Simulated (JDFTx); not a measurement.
System: NaI.

The calculation's input:

```
lattice \
    0.0000000000     3.2364000000     3.2364000000 \
    3.2364000000     0.0000000000     3.2364000000 \
    3.2364000000     3.2364000000     0.0000000000
latt-scale 1.889726124626 1.889726124626 1.889726124626
coords-type Lattice
ion I      0.5000000000     0.5000000000     0.5000000000 1
ion Na     0.0000000000     0.0000000000     0.0000000000 1

ion-species pseudo/I.upf
ion-species pseudo/Na.upf
elec-cutoff 40 320
elec-ex-corr mgga-x-r2scan mgga-c-r2scan
kpoint-folding 3 3 3
elec-smearing Fermi 0.0018374661
elec-n-bands 19
electronic-SCF nIterations 100 energyDiffThreshold 1e-09
electronic-minimize nIterations 30 energyDiffThreshold 1e-7
converge-empty-states yes
forces-output-coords Cartesian

dump-name run.$VAR
dump End Ecomponents EigStats BandEigs Kpoints Forces Stress ElecDensity KEdensity
```

Command:

```sh
jdftx -c 2 -i NaI.in -o NaI.out
```

Below, planes, directions and counts refer to the conventional cell (a = 6.47 Å, b = 6.47 Å, c = 6.47 Å, α = 90.00°, β = 90.00°, γ = 90.00°).

Space group Fm-3m.

Level of theory: JDFTx 1.7.0 (patched build), Kohn-Sham DFT of a periodic cell, r2SCAN, SG15-PBE-1.2.

Predict the valence pseudo-density and electron localisation function between the atoms.

Na–I (3.24 Å): the density is about 0.12 e/Å³ at the midpoint, with its minimum of 0.05 e/Å³ about 1.2 Å from Na; the ELF peaks at about 0.80 in the valence shell of I, 1.4 Å from its nucleus, and falls to about 0 next to Na; an ionic contact with no shared pair.

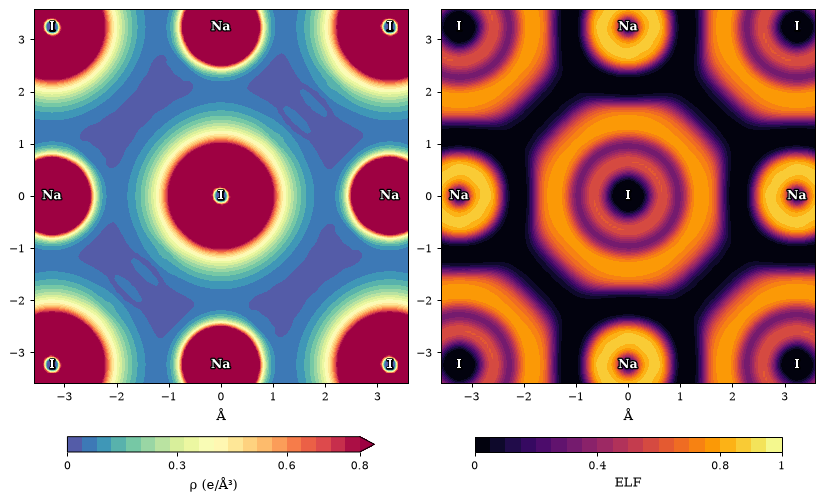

Computed valence pseudo-density and electron localisation function on the (100) plane of the conventional cell, in this order. 

Core electrons are replaced by pseudopotentials, and the valence fields are smoothed inside the atomic spheres.
